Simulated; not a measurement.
**AlSiH (triplet): the correlation ladder at distance Al2–H3 = 2.546 Å, 6-31G**

Aim: climb from Hartree-Fock through coupled cluster and multireference methods for AlSiH (triplet) at one geometry and basis, and see what each rung misses.

Program: an electronic-structure code, Gaussian basis. Level of theory: 6-31G, core rule «outside noble gas», up to 10 orbitals frozen. These are calculated values, not measurements.

Plan: UHF; CCSD(T) on ROHF; CCSD(T) on UHF; BCCD(T) on ROHF; CISD; CCSDT(Q) on ROHF; CCSDT(Q) on UHF; CISDTQ; CCSDTQ on ROHF; CCSDTQ on UHF; CASSCF and MRCISD+Q, 4 electrons in 4 orbitals; CASSCF and NEVPT2, 4 electrons in 4 orbitals; CASSCF and MRCISD+Q, 8 electrons in 9 orbitals; CASSCF and NEVPT2, 8 electrons in 9 orbitals; Full CI.

22 further runs of the same task are left out: 3 for a mislabelled method, 1 for a known fault of the program, 13 that didn't finish, 5 set aside as unsound or not needed.

**1. The geometry**

The geometry derives from a PBE0/def2-TZVP stationary point (not a proven minimum). One bond is set to the value named and the two fragments are kept rigid.

3 atoms, charge 0, spin multiplicity 3.

Atoms are counted from 1 here; the program's logs count them from 0.

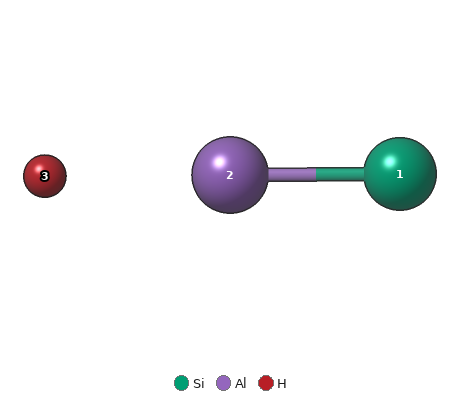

The geometry (silicon teal, aluminium purple, hydrogen red); atoms are numbered from 1 in the order of the file.

In the tables R marks a restricted open-shell determinant and U an unrestricted one; 'valence' is the active space of 8 electrons in 9 orbitals; 'pair' is the active space of 4 electrons in 4 orbitals; energies count from the table's Hartree-Fock row.

**2. UHF**

in.yaml

```yaml
crystal:
  periodic: [false, false, false]
  atoms:
    - {symbol: Si, position_ang: [0.000000, 0.000000, -2.404311]}
    - {symbol: Al, position_ang: [0.000000, 0.000000, -0.070844]}
    - {symbol: H, position_ang: [0.000000, 0.000000, 2.475156]}
basis:
  gaussian: {orbitals: 6-31G}
magnetization: {spin_polarized: true, initial_magnetization: 2}
hamiltonian: {xc: hf}
output: {orbitals: {seedname: orbitals}}
```

Command:

```sh
$ dft run in.yaml --threads 1 --pin off --events-out ev --progress --plain --max-ram 2393MiB
```

The log of the run:

```text
Functional definition: HF
  name "HF"
  cite "Fock, Z. Phys. 61, 126 (1930) doi:10.1007/BF01340294"
  parent pbe
  exchange = exact_x
  correlation = 0
310 factors; integrals over basis functions are off by at most 1.1e-4 eV
mean field evaluation 1: about -14454.1298 eV, gradient 6.4e0 eV
mean field evaluation 2: about -14454.1320 eV, gradient 6.4e0 eV
mean field evaluation 4: about -14454.8901 eV, gradient 6.6e-1 eV
mean field evaluation 8: about -14454.9020 eV, gradient 1.2e-1 eV
mean field evaluation 16: about -14455.5686 eV, gradient 1.6e-2 eV
mean field evaluation 32: about -14454.4892 eV, gradient 5.3e-1 eV
mean field evaluation 64: about -14452.6372 eV, gradient 4.7e0 eV
mean field evaluation 96: about -14451.2685 eV, gradient 6.2e0 eV
mean field evaluation 128: about -14454.0574 eV, gradient 8.9e-1 eV
mean field -14455.56864425 eV, -531.2323493397 hartree, gradient 6.2e-5 eV, S^2 2.777648; 6 other end points of the search recorded, 0 dependent functions left out
reference -14455.56864425 eV, -531.2323493397 hartree; 15, 13 occupied and 13, 15 virtual orbitals, 310 factors
Total energy: -14455.56864425 eV, -531.2323493397 hartree
```

It took 0.54 s on 1 thread of Arm Neoverse V1, shared host.

From the report: ⟨S²⟩ of the determinant 2.778 (pure triplet: 2.00). The determinant is far from a pure spin state, so its energy mixes those of several spin states (harmless only where they are near-degenerate, as at dissociation).

**3. CCSD(T) on ROHF**

in.yaml: that of step 2 with these lines changed.

```diff
@@ -8,4 +8,3 @@
   gaussian: {orbitals: 6-31G}
-magnetization: {spin_polarized: true, initial_magnetization: 2}
-hamiltonian: {xc: hf}
-output: {orbitals: {seedname: orbitals}}
+magnetization: {spin_polarized: false, initial_magnetization: 2}
+correlation: {method: ccsd_t, electrons: outside_noble_gas}
```

Same command.

The log of the run, cut to the lines that bear on the results:

```text
Functional definition: HF
  name "HF"
  cite "Fock, Z. Phys. 61, 126 (1930) doi:10.1007/BF01340294"
  parent pbe
[...]
310 factors; integrals over basis functions are off by at most 1.1e-4 eV
[...]
mean field -14454.86741472 eV, -531.2065796299 hartree, gradient 3.3e-6 eV, S^2 2.000000; 12 other end points of the search recorded, 0 dependent functions left out
[...]
determinant -14454.86741472 eV, -531.2065796299 hartree, with singles and doubles -14457.85221280 eV, -531.3162689362 hartree
determinant -14453.67932300 eV, -531.1629180645 hartree, with singles and doubles -14455.93507504 eV, -531.2458154228 hartree
determinant -14453.65840877 eV, -531.1621494806 hartree, with singles and doubles -14457.28385552 eV, -531.2953821913 hartree
determinant -14453.61624526 eV, -531.1606000002 hartree, with singles and doubles -14455.89481936 eV, -531.2443360541 hartree
[...]
determinant -14454.44533178 eV, -531.1910683680 hartree, with singles and doubles -14457.85333688 eV, -531.3163102453 hartree
determinant -14454.44533178 eV, -531.1910683680 hartree, with singles and doubles -14457.85635312 eV, -531.3164210903 hartree
determinant -14454.86741472 eV, -531.2065796299 hartree, with singles and doubles -14457.85728396 eV, -531.3164552978 hartree
unrestricted determinant -14455.56864425 eV, -531.2323493397 hartree, S^2 2.7776
10 core orbitals not correlated: weight in the atoms' cores, before any rotation towards them, 1.000 or more for the frozen orbitals, at most 0.000 for the correlated occupied ones
reference -14454.86741472 eV, -531.2065796299 hartree; 5, 3 occupied and 13, 15 virtual orbitals, 310 factors
second order -1.97345350 eV of doubles, -0.02875917 eV of singles
cycle   1  -2.98986812 eV  change    1.1e-6 eV  update   2.4e-6
perturbative correction -0.14159754 eV, -0.0052036135 hartree
Total energy: -14457.99888037 eV, -531.3216588701 hartree
```

Wall time 2.3 s (1 thread of Arm Neoverse V1, shared host).

From the report: correlation -3.1315 eV; T1 0.060; largest double amplitude 0.25.

**4. CCSD(T) on UHF**

in.yaml: that of step 3 with these lines changed.

```diff
@@ -8,3 +8,3 @@
   gaussian: {orbitals: 6-31G}
-magnetization: {spin_polarized: false, initial_magnetization: 2}
+magnetization: {spin_polarized: true, initial_magnetization: 2}
 correlation: {method: ccsd_t, electrons: outside_noble_gas}
```

Same command.

The log of the run, cut to the lines that bear on the results:

```text
Functional definition: HF
  name "HF"
  cite "Fock, Z. Phys. 61, 126 (1930) doi:10.1007/BF01340294"
  parent pbe
[...]
310 factors; integrals over basis functions are off by at most 1.1e-4 eV
[...]
mean field -14455.56864425 eV, -531.2323493397 hartree, gradient 3.0e-6 eV, S^2 2.777647; 23 other end points of the search recorded, 0 dependent functions left out
determinant -14455.56864425 eV, -531.2323493397 hartree, with singles and doubles -14457.80309132 eV, -531.3144637549 hartree
determinant -14455.24149674 eV, -531.2203268905 hartree, with singles and doubles -14457.64438798 eV, -531.3086315151 hartree
determinant -14454.51997795 eV, -531.1938115642 hartree, with singles and doubles -14456.53783350 eV, -531.2679663878 hartree
determinant -14454.08583165 eV, -531.1778569820 hartree, with singles and doubles -14456.31101377 eV, -531.2596309167 hartree
[...]
determinant -14455.24149674 eV, -531.2203268905 hartree, with singles and doubles -14457.75795822 eV, -531.3128051441 hartree
determinant -14454.90074944 eV, -531.2078046585 hartree, with singles and doubles -14457.84191526 eV, -531.3158905084 hartree
determinant -14454.90074944 eV, -531.2078046585 hartree, with singles and doubles -14457.85262980 eV, -531.3162842607 hartree
10 core orbitals not correlated: weight in the atoms' cores, before any rotation towards them, 1.000 or more for the frozen orbitals, at most 0.000 for the correlated occupied ones
reference -14455.56864425 eV, -531.2323493397 hartree; 5, 3 occupied and 13, 15 virtual orbitals, 310 factors
second order -1.40868250 eV of doubles, -0.00000000 eV of singles
cycle   1  -2.29279476 eV  change   -3.7e-7 eV  update   4.3e-6
perturbative correction -0.10700729 eV, -0.0039324455 hartree
WARN: the results are in doubt because among natural orbitals full CI differs from the method by -0.090 eV
Total energy: -14457.96844630 eV, -531.3205404386 hartree
In doubt: among natural orbitals full CI differs from the method by -0.090 eV
```

Run time: 2.9 s. Hardware: 1 thread of Arm Neoverse V1, shared host.

From the report: ⟨S²⟩ of the determinant 2.778 (pure triplet: 2.00); correlation -2.3998 eV; T1 0.079; largest double amplitude 0.19. The determinant is far from a pure spin state, so its energy mixes those of several spin states (harmless only where they are near-degenerate, as at dissociation). The program marks this result as in doubt; its last lines say why.

**5. BCCD(T) on ROHF**

in.yaml: that of step 4 with these lines changed.

```diff
@@ -8,3 +8,3 @@
   gaussian: {orbitals: 6-31G}
-magnetization: {spin_polarized: true, initial_magnetization: 2}
-correlation: {method: ccsd_t, electrons: outside_noble_gas}
+magnetization: {spin_polarized: false, initial_magnetization: 2}
+correlation: {method: bccd_t, electrons: outside_noble_gas}
```

The command is unchanged.

The log of the run, cut to the lines that bear on the results:

```text
Functional definition: HF
  name "HF"
  cite "Fock, Z. Phys. 61, 126 (1930) doi:10.1007/BF01340294"
  parent pbe
[...]
310 factors; integrals over basis functions are off by at most 1.1e-4 eV
[...]
mean field -14454.86741472 eV, -531.2065796299 hartree, gradient 3.3e-6 eV, S^2 2.000000; 12 other end points of the search recorded, 0 dependent functions left out
[...]
determinant -14454.86741472 eV, -531.2065796299 hartree, with singles and doubles -14457.85221280 eV, -531.3162689362 hartree
determinant -14453.67932300 eV, -531.1629180645 hartree, with singles and doubles -14455.93507504 eV, -531.2458154228 hartree
determinant -14453.65840877 eV, -531.1621494806 hartree, with singles and doubles -14457.28385552 eV, -531.2953821913 hartree
determinant -14453.61624526 eV, -531.1606000002 hartree, with singles and doubles -14455.89481936 eV, -531.2443360541 hartree
[...]
determinant -14454.44533178 eV, -531.1910683680 hartree, with singles and doubles -14457.85333688 eV, -531.3163102453 hartree
determinant -14454.44533178 eV, -531.1910683680 hartree, with singles and doubles -14457.85635312 eV, -531.3164210903 hartree
determinant -14454.86741472 eV, -531.2065796299 hartree, with singles and doubles -14457.85728396 eV, -531.3164552978 hartree
unrestricted determinant -14455.56864425 eV, -531.2323493397 hartree, S^2 2.7776
10 core orbitals not correlated: weight in the atoms' cores, before any rotation towards them, 1.000 or more for the frozen orbitals, at most 0.000 for the correlated occupied ones
reference -14454.86741472 eV, -531.2065796299 hartree; 5, 3 occupied and 13, 15 virtual orbitals, 310 factors
second order -1.97345350 eV of doubles, -0.02875917 eV of singles
cycle   1  -2.99039288 eV  change   -5.2e-4 eV  update   3.3e-2
[...]
cycle  17  -2.98308720 eV  change   -8.1e-7 eV  update   7.9e-6
perturbative correction -0.14262618 eV, -0.0052414153 hartree
Total energy: -14457.99312809 eV, -531.3214474778 hartree
```

Wall time 2.5 s (1 thread of Arm Neoverse V1, shared host).

From the report: correlation -3.1257 eV; largest double amplitude 0.19.

**6. CISD**

in.yaml: that of step 5 with these lines changed.

```diff
@@ -9,2 +9,2 @@
 magnetization: {spin_polarized: false, initial_magnetization: 2}
-correlation: {method: bccd_t, electrons: outside_noble_gas}
+correlation: {active_space: {ras: {orbitals: [3, 2, 13], electrons: 8, max_holes: 2, max_particles: 2}, fixed_orbitals: true}}
```

Same command.

The log of the run:

```text
Functional definition: HF
  name "HF"
  cite "Fock, Z. Phys. 61, 126 (1930) doi:10.1007/BF01340294"
  parent pbe
  exchange = exact_x
  correlation = 0
310 factors; integrals over basis functions are off by at most 1.1e-4 eV
mean field evaluation 1: about -14454.0307 eV, gradient 8.9e0 eV
mean field evaluation 2: about -14454.0325 eV, gradient 8.9e0 eV
mean field evaluation 4: about -14454.8496 eV, gradient 1.2e0 eV
mean field evaluation 8: about -14454.8674 eV, gradient 3.8e-4 eV
mean field evaluation 16: about -14452.7703 eV, gradient 7.1e-1 eV
mean field evaluation 32: about -14453.4288 eV, gradient 2.8e-6 eV
mean field evaluation 64: about -14454.8674 eV, gradient 3.3e-6 eV
mean field -14454.86741472 eV, -531.2065796299 hartree, gradient 3.3e-6 eV, S^2 2.000000; 6 other end points of the search recorded, 0 dependent functions left out
reference -14454.86741472 eV, -531.2065796299 hartree; 15, 13 occupied and 13, 15 virtual orbitals, 310 factors
state -14457.62638606 eV, -531.3079699567 hartree
Total energy: -14457.62638606 eV, -531.3079699567 hartree
```

Wall time 1.2 s (1 thread of Arm Neoverse V1, shared host).

From the report: 3,908 determinants.

**7. CCSDT(Q) on ROHF**

in.yaml: that of step 6 with these lines changed.

```diff
@@ -9,2 +9,2 @@
 magnetization: {spin_polarized: false, initial_magnetization: 2}
-correlation: {active_space: {ras: {orbitals: [3, 2, 13], electrons: 8, max_holes: 2, max_particles: 2}, fixed_orbitals: true}}
+correlation: {method: ccsdt_q, electrons: outside_noble_gas}
```

Same command.

The log of the run, cut to the lines that bear on the results:

```text
Functional definition: HF
  name "HF"
  cite "Fock, Z. Phys. 61, 126 (1930) doi:10.1007/BF01340294"
  parent pbe
[...]
541 factors; integrals over basis functions are off by at most 8.8e-8 eV
[...]
mean field -14454.86746032 eV, -531.2065813056 hartree, gradient 3.3e-6 eV, S^2 2.000000; 12 other end points of the search recorded, 0 dependent functions left out
[...]
determinant -14454.86746032 eV, -531.2065813056 hartree, with singles and doubles -14457.85225386 eV, -531.3162704453 hartree
determinant -14453.67937478 eV, -531.1629199674 hartree, with singles and doubles -14455.93515049 eV, -531.2458181956 hartree
determinant -14453.65846124 eV, -531.1621514089 hartree, with singles and doubles -14457.28396029 eV, -531.2953860416 hartree
determinant -14453.61628968 eV, -531.1606016329 hartree, with singles and doubles -14455.89486139 eV, -531.2443375985 hartree
[...]
determinant -14454.44537111 eV, -531.1910698132 hartree, with singles and doubles -14457.85337936 eV, -531.3163118066 hartree
determinant -14454.44537111 eV, -531.1910698132 hartree, with singles and doubles -14457.85639572 eV, -531.3164226556 hartree
determinant -14454.86746032 eV, -531.2065813056 hartree, with singles and doubles -14457.85732542 eV, -531.3164568215 hartree
unrestricted determinant -14455.56870240 eV, -531.2323514768 hartree, S^2 2.7776
10 core orbitals not correlated: weight in the atoms' cores, before any rotation towards them, 1.000 or more for the frozen orbitals, at most 0.000 for the correlated occupied ones
reference -14454.86746032 eV, -531.2065813056 hartree; 5, 3 occupied and 13, 15 virtual orbitals, 541 factors
second order -1.97349067 eV of doubles, -0.02875839 eV of singles
cycle   1  -2.49504925 eV  change   -4.9e-1 eV  update   1.2e-1
[...]
cycle  25  -3.18950195 eV  change   -9.6e-8 eV  update   4.1e-7
perturbative correction -0.01218676 eV, -0.0004478553 hartree
Total energy: -14458.06914903 eV, -531.3242411954 hartree
```

It took 5.5 s on 1 thread of Arm Neoverse V1, shared host.

From the report: correlation -3.2017 eV; T1 0.060; largest double amplitude 0.28.

**8. CCSDT(Q) on UHF**

in.yaml: that of step 7 with these lines changed.

```diff
@@ -8,3 +8,3 @@
   gaussian: {orbitals: 6-31G}
-magnetization: {spin_polarized: false, initial_magnetization: 2}
+magnetization: {spin_polarized: true, initial_magnetization: 2}
 correlation: {method: ccsdt_q, electrons: outside_noble_gas}
```

Launched as before.

The log of the run, cut to the lines that bear on the results:

```text
Functional definition: HF
  name "HF"
  cite "Fock, Z. Phys. 61, 126 (1930) doi:10.1007/BF01340294"
  parent pbe
[...]
541 factors; integrals over basis functions are off by at most 8.8e-8 eV
[...]
mean field -14455.56870240 eV, -531.2323514768 hartree, gradient 1.6e-6 eV, S^2 2.777650; 23 other end points of the search recorded, 0 dependent functions left out
determinant -14455.56870240 eV, -531.2323514768 hartree, with singles and doubles -14457.80313467 eV, -531.3144653480 hartree
determinant -14455.24155163 eV, -531.2203289079 hartree, with singles and doubles -14457.64442264 eV, -531.3086327886 hartree
determinant -14454.52003054 eV, -531.1938134967 hartree, with singles and doubles -14456.53787791 eV, -531.2679680197 hartree
determinant -14454.08591407 eV, -531.1778600108 hartree, with singles and doubles -14456.31109707 eV, -531.2596339777 hartree
[...]
determinant -14455.24155163 eV, -531.2203289079 hartree, with singles and doubles -14457.75800056 eV, -531.3128067002 hartree
determinant -14454.90079398 eV, -531.2078062952 hartree, with singles and doubles -14457.84195504 eV, -531.3158919704 hartree
determinant -14454.90079398 eV, -531.2078062952 hartree, with singles and doubles -14457.85267126 eV, -531.3162857843 hartree
10 core orbitals not correlated: weight in the atoms' cores, before any rotation towards them, 1.000 or more for the frozen orbitals, at most 0.000 for the correlated occupied ones
reference -14455.56870240 eV, -531.2323514768 hartree; 5, 3 occupied and 13, 15 virtual orbitals, 541 factors
second order -1.40869664 eV of doubles, -0.00000000 eV of singles
cycle   1  -1.78120957 eV  change   -3.7e-1 eV  update   9.8e-2
[...]
cycle  33  -2.48609201 eV  change    3.7e-7 eV  update   2.2e-7
perturbative correction -0.01519375 eV, -0.0005583602 hartree
Total energy: -14458.06998816 eV, -531.3242720331 hartree
```

Wall time 6.5 s (1 thread of Arm Neoverse V1, shared host).

From the report: ⟨S²⟩ of the determinant 2.778 (pure triplet: 2.00); correlation -2.5013 eV; T1 0.099; largest double amplitude 0.27. The determinant is far from a pure spin state, so its energy mixes those of several spin states (harmless only where they are near-degenerate, as at dissociation).

**9. CISDTQ**

in.yaml: that of step 8 with these lines changed.

```diff
@@ -8,3 +8,3 @@
   gaussian: {orbitals: 6-31G}
-magnetization: {spin_polarized: true, initial_magnetization: 2}
-correlation: {method: ccsdt_q, electrons: outside_noble_gas}
+magnetization: {spin_polarized: false, initial_magnetization: 2}
+correlation: {active_space: {ras: {orbitals: [3, 2, 13], electrons: 8, max_holes: 4, max_particles: 4}, fixed_orbitals: true}}
```

Launched as before.

The log of the run:

```text
Functional definition: HF
  name "HF"
  cite "Fock, Z. Phys. 61, 126 (1930) doi:10.1007/BF01340294"
  parent pbe
  exchange = exact_x
  correlation = 0
310 factors; integrals over basis functions are off by at most 1.1e-4 eV
mean field evaluation 1: about -14454.0307 eV, gradient 8.9e0 eV
mean field evaluation 2: about -14454.0325 eV, gradient 8.9e0 eV
mean field evaluation 4: about -14454.8496 eV, gradient 1.2e0 eV
mean field evaluation 8: about -14454.8674 eV, gradient 3.8e-4 eV
mean field evaluation 16: about -14452.7703 eV, gradient 7.1e-1 eV
mean field evaluation 32: about -14453.4288 eV, gradient 2.8e-6 eV
mean field evaluation 64: about -14454.8674 eV, gradient 3.3e-6 eV
mean field -14454.86741472 eV, -531.2065796299 hartree, gradient 3.3e-6 eV, S^2 2.000000; 6 other end points of the search recorded, 0 dependent functions left out
reference -14454.86741472 eV, -531.2065796299 hartree; 15, 13 occupied and 13, 15 virtual orbitals, 310 factors
state -14458.05370603 eV, -531.3236736757 hartree
Total energy: -14458.05370603 eV, -531.3236736757 hartree
```

Run time: 6 s. Hardware: 1 thread of Arm Neoverse V1, shared host.

From the report: 276,300 determinants.

**10. CCSDTQ on ROHF**

in.yaml: that of step 9 with these lines changed.

```diff
@@ -9,2 +9,2 @@
 magnetization: {spin_polarized: false, initial_magnetization: 2}
-correlation: {active_space: {ras: {orbitals: [3, 2, 13], electrons: 8, max_holes: 4, max_particles: 4}, fixed_orbitals: true}}
+correlation: {method: ccsdtq, electrons: outside_noble_gas}
```

Launched as before.

The log of the run, cut to the lines that bear on the results:

```text
Functional definition: HF
  name "HF"
  cite "Fock, Z. Phys. 61, 126 (1930) doi:10.1007/BF01340294"
  parent pbe
[...]
541 factors; integrals over basis functions are off by at most 8.8e-8 eV
[...]
mean field -14454.86746032 eV, -531.2065813056 hartree, gradient 3.3e-6 eV, S^2 2.000000; 12 other end points of the search recorded, 0 dependent functions left out
[...]
determinant -14454.86746032 eV, -531.2065813056 hartree, with singles and doubles -14457.85225386 eV, -531.3162704453 hartree
determinant -14453.67937478 eV, -531.1629199674 hartree, with singles and doubles -14455.93515049 eV, -531.2458181956 hartree
determinant -14453.65846124 eV, -531.1621514089 hartree, with singles and doubles -14457.28396029 eV, -531.2953860416 hartree
determinant -14453.61628968 eV, -531.1606016329 hartree, with singles and doubles -14455.89486139 eV, -531.2443375985 hartree
[...]
determinant -14454.44537111 eV, -531.1910698132 hartree, with singles and doubles -14457.85337936 eV, -531.3163118066 hartree
determinant -14454.44537111 eV, -531.1910698132 hartree, with singles and doubles -14457.85639572 eV, -531.3164226556 hartree
determinant -14454.86746032 eV, -531.2065813056 hartree, with singles and doubles -14457.85732542 eV, -531.3164568215 hartree
unrestricted determinant -14455.56870240 eV, -531.2323514768 hartree, S^2 2.7776
10 core orbitals not correlated: weight in the atoms' cores, before any rotation towards them, 1.000 or more for the frozen orbitals, at most 0.000 for the correlated occupied ones
reference -14454.86746032 eV, -531.2065813056 hartree; 5, 3 occupied and 13, 15 virtual orbitals, 541 factors
second order -1.97349067 eV of doubles, -0.02875839 eV of singles
cycle   1  -2.49504925 eV  change   -4.9e-1 eV  update   1.2e-1
[...]
cycle  29  -3.20269551 eV  change    2.2e-7 eV  update   5.9e-7
Total energy: -14458.07015583 eV, -531.3242781949 hartree
```

Run time: 33 s. Hardware: 1 thread of Arm Neoverse V1, shared host.

From the report: correlation -3.2027 eV; T1 0.060; largest double amplitude 0.29.

(Continued in part 2 of 2.)
